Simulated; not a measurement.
System: Ti2Al5Ni3, space group P4/mmm, 10 atoms in the cell.

```cif
data_structure
_symmetry_space_group_name_H-M 'P 1'
_symmetry_Int_Tables_number 1
_cell_length_a 2.8581
_cell_length_b 2.8581
_cell_length_c 16.8478
_cell_angle_alpha 90.000
_cell_angle_beta 90.000
_cell_angle_gamma 90.000
_cell_volume 137.63
loop_
_atom_site_label
_atom_site_type_symbol
_atom_site_fract_x
_atom_site_fract_y
_atom_site_fract_z
_atom_site_occupancy
Ti1 Ti 0.50000 0.50000 0.38068 1
Ti2 Ti 0.50000 0.50000 0.61932 1
Al1 Al 0.00000 0.00000 0.91261 1
Al2 Al 0.00000 0.00000 0.08739 1
Al3 Al 0.00000 0.00000 0.26220 1
Al4 Al 0.00000 0.00000 0.50000 1
Al5 Al 0.00000 0.00000 0.73780 1
Ni1 Ni 0.50000 0.50000 0.00000 1
Ni2 Ni 0.50000 0.50000 0.17437 1
Ni3 Ni 0.50000 0.50000 0.82563 1
```

DFT PBE, scalar-relativistic, plane waves, PAW, no spin polarisation, 14×14×4 k mesh, 420 eV cutoff, Gaussian smearing of 0.1 eV.

Predict the main features of the band structure and density of states. The path is Γ–X–M–Γ–Z–R–A–Z|X–R|M–A.

A metal: 5 bands cross the Fermi level along this path. At X the nearest levels lie 0.30 eV below and 1.67 eV above the Fermi level. The density of states at the Fermi level is about 6.4 per eV and cell (mean within 0.25 eV), or 0.64 per atom. By projected weight, the states within 0.3 eV of the Fermi level are Ti 3d (45 %), Ni 3d (25 %) and Al 3p (20 %).

The run has no spin polarisation, so a magnetic state may lie lower. The structure is an invented one, so it need not be a known or stable phase.

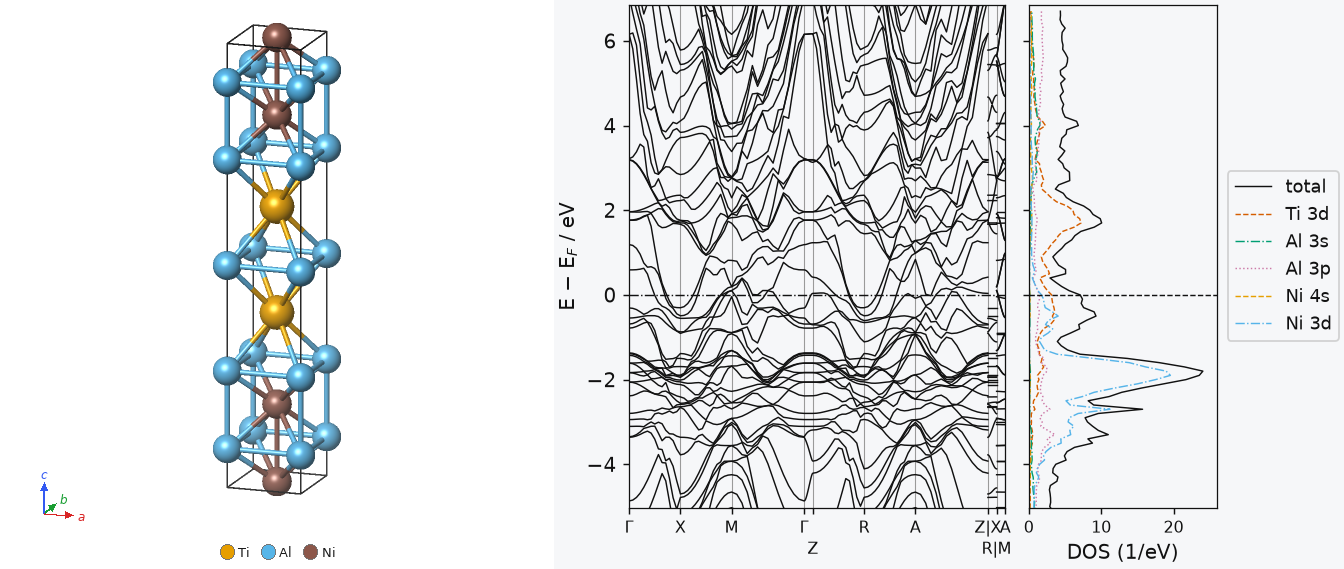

Band structure and density of states, beside the structure. Energies are counted from the Fermi level. The partial curves are projected on Löwdin-orthogonalised atomic shells.

The PBE single point behind this (10 atoms in its input) needed 6.4 min on one thread of Intel Xeon at 2.5 GHz (Skylake/Cascade Lake), with a peak memory of 1.2 GiB. The command was `dft run input.yaml --threads 1 --pin off --max-ram 2560MiB --backend cpu --events-out ev --progress --plain --runs-dir out`. The host was shared, and the program was a development build.
